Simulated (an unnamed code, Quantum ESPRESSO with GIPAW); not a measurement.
**Sr2B5H3O11: NMR parameters from first principles**

Aim: the magnetic shielding tensor of every site in Sr2B5H3O11 and the field gradients at its nuclei.

Method: DFT, PBE, plane-wave PAW (pslibrary 1.0.0 recipes), scalar-relativistic, GIPAW; a patched development version of the program, in Quantum ESPRESSO with GIPAW 8.0dev (patched build).

**1. The starting structure**

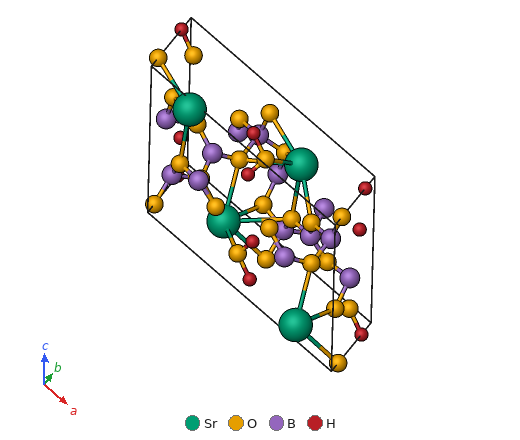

The starting structure, seen slightly off an axis (strontium teal, oxygen orange, boron purple, hydrogen red). This picture shows the conventional cell, with its axes. Bonds to atoms that aren't drawn are left out. Some periodic images of atoms are drawn too.

The cell is an entry of the Crystallography Open Database; it need not be the form that is stable at ambient conditions.

This structure had its atoms relaxed beforehand (DFT, PBE, plane-wave PAW (pslibrary 1.0.0 recipes), Quantum ESPRESSO with GIPAW), starting from the database entry, since shieldings follow bond lengths closely.

**2. The SCF step**

First the ground state. The response equations take the occupied wavefunctions as exact, so conv_thr is set much tighter than for an energy. No empty states are asked for: the response is solved without them. The mesh has a spacing of 0.42 Å⁻¹ at most. The PAW files were made with ld1.x from the pslibrary 1.0.0 recipes, with GIPAW reconstruction switched on.

scf.in reads:

```
&control
  calculation = 'scf'
  prefix = 'x'
  outdir = './tmp/'
  pseudo_dir = './'
/
&system
  ibrav = 0
  nat = 21
  ntyp = 4
  ecutwfc = 55
  ecutrho = 330
  nbnd = 52
/
&electrons
  conv_thr = 1.0d-10
  mixing_beta = 0.7
  electron_maxstep = 100
/
ATOMIC_SPECIES
  Sr 87.620 Sr.pbe-spn-kjpaw_psl.1.0.0-gipaw.UPF
  O 15.999 O.pbe-n-kjpaw_psl.1.0.0-gipaw.UPF
  B 10.810 B.pbe-n-kjpaw_psl.1.0.0-gipaw.UPF
  H 1.008 H.pbe-kjpaw_psl.1.0.0-gipaw.UPF
CELL_PARAMETERS angstrom
  5.11710000 -4.01200000 0.00000000
  5.11710000 4.01200000 0.00000000
  -3.92357536 0.00000000 5.04332236
ATOMIC_POSITIONS crystal
  Sr 0.76695501 0.82755102 0.08632283
  Sr 0.17244898 0.23304500 0.91367717
  O 0.61632531 0.67149739 0.58364803
  O 0.32850261 0.38367469 0.41635197
  O 0.62087031 0.27024479 0.26169773
  O 0.72975521 0.37912969 0.73830227
  O 0.17677254 0.68803926 0.10441785
  O 0.31196074 0.82322746 0.89558215
  O 0.83089164 0.16910836 0.00000000
  O 0.83292251 0.57282636 0.32722691
  O 0.42717364 0.16707749 0.67277309
  O 0.75015956 0.96337999 0.54755500
  O 0.03662001 0.24984044 0.45244500
  B 0.73357564 0.73429293 0.49263302
  B 0.26570707 0.26642436 0.50736698
  B 0.58257914 0.41742086 0.50000000
  B 0.82500282 0.32122900 0.25478481
  B 0.67877100 0.17499718 0.74521519
  H 0.29535366 0.73799880 0.28815679
  H 0.26200120 0.70464633 0.71184321
  H 0.24331139 0.75668861 -0.00000000
K_POINTS automatic
  3 3 3 0 0 0
```

On the command line:

```console
> mpirun -np 4 pw.x -nk 4 -in scf.in > scf.out
```

The program printed:

```text
using ibrav=0 with symmetry is DISCOURAGED, use correct ibrav instead

     bravais-lattice index     =            0
     lattice parameter (alat)  =      12.2877  a.u.
     unit-cell volume          =    1397.4239 (a.u.)^3
     number of atoms/cell      =           21
     number of atomic types    =            4
     number of electrons       =       104.00
     number of Kohn-Sham states=           52
     kinetic-energy cutoff     =      55.0000  Ry
     charge density cutoff     =     330.0000  Ry
     scf convergence threshold =      1.0E-10
     mixing beta               =       0.7000
     number of iterations used =            8  plain     mixing
     Exchange-correlation= SLA-PW-PBX-PBC
                           (   1   4   3   4   0   0   0)
[...]
Sr               10.00    87.62000     Sr( 1.00)
     O                 6.00    15.99900     O ( 1.00)
     B                 3.00    10.81000     B ( 1.00)
     H                 1.00     1.00800     H ( 1.00)

      2 Sym. Ops. (no inversion) found
[...]
number of k points=    10
[...]
Dense  grid:   141459 G-vectors     FFT dimensions: (  72,  72,  72)

     Smooth grid:    76959 G-vectors     FFT dimensions: (  60,  60,  60)

     Check: negative core charge=   -0.000004

     Initial potential from superposition of free atoms

     starting charge     103.9834, renormalised to     104.0000
     Starting wfcs are   83 randomized atomic wfcs

     Self-consistent Calculation

     iteration #  1     ecut=    55.00 Ry     beta= 0.70
     Davidson diagonalization with overlap
     ethr =  1.00E-02,  avg # of iterations =  2.0

     total energy              =   -1039.28373080 Ry
     estimated scf accuracy    <       3.88555739 Ry

     iteration #  2     ecut=    55.00 Ry     beta= 0.70
     Davidson diagonalization with overlap
     ethr =  3.74E-03,  avg # of iterations =  5.0

     total energy              =   -1041.18381665 Ry
     estimated scf accuracy    <       1.90316120 Ry

     iteration #  3     ecut=    55.00 Ry     beta= 0.70
     Davidson diagonalization with overlap
     ethr =  1.83E-03,  avg # of iterations =  3.6

     total energy              =   -1041.29714217 Ry
     estimated scf accuracy    <       0.36164104 Ry

[...]
negative rho (up, down):  2.713E-06 0.000E+00

[...]
negative rho (up, down):  3.088E-05 0.000E+00

[...]
negative rho (up, down):  4.661E-05 0.000E+00

[...]
total energy              =   -1041.61812294 Ry
[...]
iteration # 31     ecut=    55.00 Ry     beta= 0.70
     Davidson diagonalization with overlap
     ethr =  7.38E-13,  avg # of iterations =  4.2

     negative rho (up, down):  3.465E-05 0.000E+00

     total energy              =   -1041.61812294 Ry
     estimated scf accuracy    <          2.6E-10 Ry

     iteration # 32     ecut=    55.00 Ry     beta= 0.70
     Davidson diagonalization with overlap
     ethr =  2.47E-13,  avg # of iterations =  6.5

     negative rho (up, down):  3.466E-05 0.000E+00

     End of self-consistent calculation
     [one-electron energies left out]

!    total energy              =   -1041.61812294 Ry
     total all-electron energy =    -14627.849074 Ry
     estimated scf accuracy    <          5.8E-11 Ry

     The total energy is the sum of the following terms:
     one-electron contribution =    -189.44456167 Ry
     hartree contribution      =     155.11300165 Ry
     xc contribution           =    -137.12649170 Ry
     ewald contribution        =    -355.44776777 Ry
     one-center paw contrib.   =    -514.71230345 Ry

     convergence has been achieved in  32 iterations
[...]
JOB DONE.
```

Run time: 2.7 min. Hardware: 4 MPI ranks of Arm Neoverse V2, shared host; peak memory 1.3 GiB.

It converged in 32 cycles to an estimated accuracy of 6e-11 Ry, on 10 irreducible k-points.

**3. GIPAW: job nmr**

The job finds the current that a weak uniform field induces (applied as a long wave, q_gipaw) and the field that this current makes at each nucleus. On atoms with p or d valence electrons much of the paramagnetic part arises close to the nucleus, where the PAW partial waves rebuild the true states. pawproj makes the reconstruction use the PAW data sets' own projectors.

nmr.in reads:

```
&inputgipaw
  job = 'nmr'
  prefix = 'x'
  tmp_dir = './tmp/'
  restart_mode = 'from_scratch'
  verbosity = 'low'
  q_gipaw = 0.01
  spline_ps = .true.
  conv_threshold = 1.0d-11
  use_nmr_macroscopic_shape = .false.
  pawproj(1) = .true.
  pawproj(2) = .true.
  pawproj(3) = .true.
  pawproj(4) = .true.
/
```

On the command line:

```console
> mpirun -np 4 gipaw.x -in nmr.in > nmr.out
```

The program printed:

```text
[banner, memory and clock lines left out]
[a note of our patched build left out]

     Parallelizing q-star over 1 images

     IMPORTANT: XC functional enforced from input :
     Exchange-correlation= PBE
                           (   1   4   3   4   0   0   0)
     Any further DFT definition will be discarded
     Please, verify this is what you really want

     Check: negative core charge=   -0.000004

     negative rho (up, down):  3.466E-05 0.000E+00
[...]
projs nearly linearly dependent: l=0  n1,n2= 1, 2  s=  0.99266918
[...]
projs nearly linearly dependent: l=0  n1,n2= 1, 2  s=  0.99968852
[...]
alpha_pv=     63.2883 eV

     spline_ps is .false., expect some extrapolation errors

     q-space interpolation up to    66.00 Rydberg

     GIPAW job: nmr
     NMR macroscopic correction: no
[...]
Computing the magnetic susceptibility     isolve=0    ethr=  0.1000E-10
     Starting from scratch
     k-point #    1 of    10      pool #  1    cpu time:       1.3
[...]
End of magnetic susceptibility calculation

     f-sum rule (1st term):
          -101.4800          0.0000          0.0075
             0.0000       -101.4498         -0.0000
             0.0083          0.0000       -101.5107

     f-sum rule (2nd term):
            -1.9503          0.0000         -0.0075
             0.0000         -1.9806         -0.0000
            -0.0083         -0.0000         -1.9194

     f-sum rule (should be  -103.4240):
          -103.4303          0.0000         -0.0000
             0.0000       -103.4304         -0.0000
            -0.0000          0.0000       -103.4301

[... susceptibilities left out ...]
     Contributions to the NMR chemical shifts: -------------------------------

     Macroscopic shape contribution in ppm:                    0.00
             0.0000          0.0000          0.0000
             0.0000          0.0000          0.0000
             0.0000          0.0000          0.0000

     Core contribution in ppm:

     Atom  1  Sr  pos: (  1.202723  0.037388  0.066953)  core sigma:        3441.03
     Atom  2  Sr  pos: ( -0.232212  0.037388  0.708660)  core sigma:        3441.03
     Atom  3  O   pos: (  0.661286  0.034041  0.452685)  core sigma:         271.07
     Atom  4  O   pos: (  0.309225  0.034041  0.322928)  core sigma:         271.07
     Atom  5  O   pos: (  0.543361 -0.216338  0.202976)  core sigma:         271.07
     Atom  6  O   pos: (  0.427150 -0.216338  0.572637)  core sigma:         271.07
     Atom  7  O   pos: (  0.617565  0.315454  0.080988)  core sigma:         271.07
     Atom  8  O   pos: (  0.352946  0.315454  0.694625)  core sigma:         271.07
     Atom  9  O   pos: (  0.786959 -0.408324  0.000000)  core sigma:         271.07
     Atom 10  O   pos: (  0.908816 -0.160481  0.253801)  core sigma:         271.07
     Atom 11  O   pos: (  0.061695 -0.160481  0.521811)  core sigma:         271.07
     Atom 12  O   pos: (  1.018087  0.131558  0.424691)  core sigma:         271.07
     Atom 13  O   pos: ( -0.047576  0.131558  0.350922)  core sigma:         271.07
     Atom 14  B   pos: (  0.857894  0.000443  0.382092)  core sigma:         165.26
     Atom 15  B   pos: (  0.112617  0.000443  0.393520)  core sigma:         165.26
     Atom 16  B   pos: (  0.485255 -0.101904  0.387806)  core sigma:         165.26
     Atom 17  B   pos: (  0.748298 -0.310831  0.197614)  core sigma:         165.26
     Atom 18  B   pos: (  0.222213 -0.310831  0.577998)  core sigma:         165.26
     Atom 19  H   pos: (  0.639330  0.273114  0.223498)  core sigma:           0.00
     Atom 20  H   pos: (  0.331181  0.273114  0.552115)  core sigma:           0.00
     Atom 21  H   pos: (  0.786959  0.316757  0.000000)  core sigma:           0.00

     Bare contribution in ppm:

     Atom  1  Sr  pos: (  1.202723  0.037388  0.066953)  bare sigma:         106.44
[...]
Atom  2  Sr  pos: ( -0.232212  0.037388  0.708660)  bare sigma:         106.44
[...]
Atom  3  O   pos: (  0.661286  0.034041  0.452685)  bare sigma:          38.28
[...]
Atom  4  O   pos: (  0.309225  0.034041  0.322928)  bare sigma:          38.28
[...]
Atom  5  O   pos: (  0.543361 -0.216338  0.202976)  bare sigma:          47.11
[...]
Atom  6  O   pos: (  0.427150 -0.216338  0.572637)  bare sigma:          47.11
[...]
Atom  7  O   pos: (  0.617565  0.315454  0.080988)  bare sigma:          51.14
[...]
Atom  8  O   pos: (  0.352946  0.315454  0.694625)  bare sigma:          51.14
[...]
Atom  9  O   pos: (  0.786959 -0.408324  0.000000)  bare sigma:          45.91
[...]
Atom 10  O   pos: (  0.908816 -0.160481  0.253801)  bare sigma:          38.34
[...]
Atom 11  O   pos: (  0.061695 -0.160481  0.521811)  bare sigma:          38.34
[...]
Atom 12  O   pos: (  1.018087  0.131558  0.424691)  bare sigma:          36.67
[...]
Atom 13  O   pos: ( -0.047576  0.131558  0.350922)  bare sigma:          36.67
[...]
Atom 10  O   pos: (  0.908816 -0.160481  0.253801)  para_lq sigma:        -203.63
[...]
Atom 11  O   pos: (  0.061695 -0.160481  0.521811)  para_lq sigma:        -203.63
[...]
Atom 12  O   pos: (  1.018087  0.131558  0.424691)  para_lq sigma:        -203.42
[...]
Atom 13  O   pos: ( -0.047576  0.131558  0.350922)  para_lq sigma:        -203.42
[...]
Atom 14  B   pos: (  0.857894  0.000443  0.382092)  para_lq sigma:          -4.56
[...]
Atom 15  B   pos: (  0.112617  0.000443  0.393520)  para_lq sigma:          -4.56
[...]
Atom 16  B   pos: (  0.485255 -0.101904  0.387806)  para_lq sigma:          -3.57
[...]
Atom 17  B   pos: (  0.748298 -0.310831  0.197614)  para_lq sigma:          -3.56
[...]
Atom 18  B   pos: (  0.222213 -0.310831  0.577998)  para_lq sigma:          -3.56
[...]
Atom 19  H   pos: (  0.639330  0.273114  0.223498)  para_lq sigma:           0.00
[...]
Atom 20  H   pos: (  0.331181  0.273114  0.552115)  para_lq sigma:           0.00
[...]
Atom 21  H   pos: (  0.786959  0.316757  0.000000)  para_lq sigma:           0.00
[...]
Total NMR chemical shifts in ppm: ---------------------------------------
     (adopting the Simpson convention for anisotropy and asymmetry)-----------

     Atom  1  Sr  pos: (  1.202723  0.037388  0.066953)  Total sigma:        2945.34
          2945.1462        -62.6707          8.0441
           -43.7831       2972.8712        -23.4688
            -5.6034        -24.7225       2917.9929

     Sr      1    anisotropy:    109.00    eta:    0.3969
[...]
Atom  2  Sr  pos: ( -0.232212  0.037388  0.708660)  Total sigma:        2945.34
[... its tensor is left out ...]
     Atom  3  O   pos: (  0.661286  0.034041  0.452685)  Total sigma:         145.93
           117.6476        -32.2873          0.0972
           -39.1835        132.8550        -64.7302
             6.6799        -72.9823        187.2793

     O       3    anisotropy:    139.05    eta:    0.6562
[...]
Atom  4  O   pos: (  0.309225  0.034041  0.322928)  Total sigma:         145.93
[... its tensor is left out ...]
     Atom  5  O   pos: (  0.543361 -0.216338  0.202976)  Total sigma:         175.91
           167.0381         14.1678         20.6881
             9.8479        190.7838        -20.2362
            13.5167        -23.6922        169.8981

     O       5    anisotropy:    -53.96    eta:    0.6008
[...]
Atom  6  O   pos: (  0.427150 -0.216338  0.572637)  Total sigma:         175.91
[... its tensor is left out ...]
     Atom  7  O   pos: (  0.617565  0.315454  0.080988)  Total sigma:         186.50
           222.3469         -1.1820        -25.4599
             0.3828        191.7910          9.7589
           -23.5247         10.8206        145.3551

     O       7    anisotropy:    -75.00    eta:    0.7306
[...]
Atom  8  O   pos: (  0.352946  0.315454  0.694625)  Total sigma:         186.50
[... its tensor is left out ...]
     Atom  9  O   pos: (  0.786959 -0.408324  0.000000)  Total sigma:         171.21
           173.4215          0.0000        -14.0010
             0.0000        174.9421         -0.0000
             4.4061         -0.0000        165.2764

     O       9    anisotropy:    -12.24    eta:    0.0858
[...]
Atom 10  O   pos: (  0.908816 -0.160481  0.253801)  Total sigma:         145.88
            89.0332        -28.8657         18.5741
           -27.0796        155.8214        -59.5427
            13.7508        -45.7347        192.7772

     O      10    anisotropy:    135.21    eta:    0.4891
[...]
Atom 11  O   pos: (  0.061695 -0.160481  0.521811)  Total sigma:         145.88
[... its tensor is left out ...]
     Atom 12  O   pos: (  1.018087  0.131558  0.424691)  Total sigma:         139.91
           105.3409          7.0859         33.5898
            12.0905        148.0617        -35.3890
            29.1643        -43.7860        166.3394

     O      12    anisotropy:     92.77    eta:    0.8884
[...]
Atom 13  O   pos: ( -0.047576  0.131558  0.350922)  Total sigma:         139.91
[... its tensor is left out ...]
     Atom 14  B   pos: (  0.857894  0.000443  0.382092)  Total sigma:          67.36
            67.6092         -1.5503         -0.8311
             1.5494         66.0746         -2.9035
             2.9213         -2.4564         68.4093

     B      14    anisotropy:     -4.72    eta:    0.9555
[...]
Atom 15  B   pos: (  0.112617  0.000443  0.393520)  Total sigma:          67.36
[... its tensor is left out ...]
     Atom 16  B   pos: (  0.485255 -0.101904  0.387806)  Total sigma:          83.02
            78.1894         -0.0000         -4.4699
            -0.0000         84.7690         -0.0000
            -2.7311          0.0000         86.0922

     B      16    anisotropy:     -9.33    eta:    0.4368
[...]
Atom 17  B   pos: (  0.748298 -0.310831  0.197614)  Total sigma:          84.74
            85.7806         -3.1983         -0.3085
            -0.5186         82.2672          1.2449
            -2.2841          5.7056         86.1789

     B      17    anisotropy:     -7.02    eta:    0.9943
[...]
Atom 18  B   pos: (  0.222213 -0.310831  0.577998)  Total sigma:          84.74
[... its tensor is left out ...]
     Atom 19  H   pos: (  0.639330  0.273114  0.223498)  Total sigma:          18.89
            13.9607         -0.0956          2.2392
             0.2687         16.4961         -5.6084
             2.2245         -5.8344         26.2091

     H      19    anisotropy:     15.35    eta:    0.1974
[...]
Atom 20  H   pos: (  0.331181  0.273114  0.552115)  Total sigma:          18.89
[... its tensor is left out ...]
     Atom 21  H   pos: (  0.786959  0.316757  0.000000)  Total sigma:           3.62
            24.7371         -0.0000        -19.6632
             0.0000        -12.3467          0.0000
           -16.6725          0.0000         -1.5202

     H      21    anisotropy:     45.60    eta:    0.0507
[...]
```

The job ended after 16 min (4 MPI ranks; peak memory 0.7 GiB).

The f-sum rule is met to 0.0064 of 103.4 (0.006 %). Converged shieldings require that this miss be small, but a small miss does not prove them.

From the symmetric part of each tensor, with principal values σ11 ≤ σ22 ≤ σ33: σ_iso is their mean, the span is σ33 − σ11 and the skew 3(σ_iso − σ22)/span. (gipaw.x prints an anisotropy in another convention.)

```
site  atom no.  atoms in cell  σ_iso (ppm)  span (ppm)   skew
  Sr         1              2         2945         123   0.53
O(1)         3              2        145.9       169.5   0.28
O(2)         5              2        175.9        64.8  -0.33
O(3)         7              2        186.5        93.3  -0.22
O(4)         9              1        171.2        12.6  -0.89
O(5)        10              2        145.9       157.2   0.44
O(6)        12              2        139.9       120.2   0.09
B(1)        14              2         67.4         6.2  -0.03
B(2)        16              1         83.0        10.7  -0.49
B(3)        17              2         84.7         9.3   0.00
H(1)        19              2        18.89       16.36   0.75
H(2)        21              1         3.62       46.37   0.93
```

The macroscopic shape term is switched off. For a spherical sample the valence susceptibility of this run would add about 9 ppm to every site, a rough estimate, since the susceptibility converges slowly and lacks part of the PAW terms. Differences within the crystal don't depend on it, but shieldings of different compounds can't be compared to better than a few ppm without it.

In this run the largest span is that of O(1) (site symmetry 1), with principal values 69.2, 130.0 and 238.6 ppm. On H(1) the most shielded direction lies 8° off its short bond to O.

How the isotropic values are made up (ppm). The core part is that of the free atom's core; bare is the current of the smooth valence states; the last two are what the PAW spheres add to the diamagnetic and the paramagnetic current:

```
site    core   bare  reconstruction, dia  reconstruction, para
  Sr  3441.0  106.4                -26.4                -575.7
O(1)   271.1   38.3                 18.1                -181.5
O(2)   271.1   47.1                 18.1                -160.4
O(3)   271.1   51.1                 17.7                -153.4
O(4)   271.1   45.9                 18.2                -163.9
O(5)   271.1   38.3                 18.1                -181.6
O(6)   271.1   36.7                 18.1                -185.9
B(1)   165.3  -57.6                  3.3                 -43.6
B(2)   165.3  -49.3                  3.0                 -35.9
B(3)   165.3  -48.0                  3.0                 -35.5
H(1)     0.0   17.8                  1.1                   0.0
H(2)     0.0    2.9                  0.8                   0.0
```

[end of part 1 of 2]

[Banner, clock, file and message-heading lines were taken out of the pw.x and gipaw.x logs.]

[Logs are printed without paths, hosts, clocks, repeated set-up lines and the standing remarks that a program may print on its own settings, such as how far it seeks lower states.]

[Hosts, paths, dates, database ids (printed as entryN), source tags and the programs' standing remarks are cut or masked in the printed files.]

[Where no reference line passes its bar on scatter, no shift is given, so a measured shift of this compound may stand uncompared.]
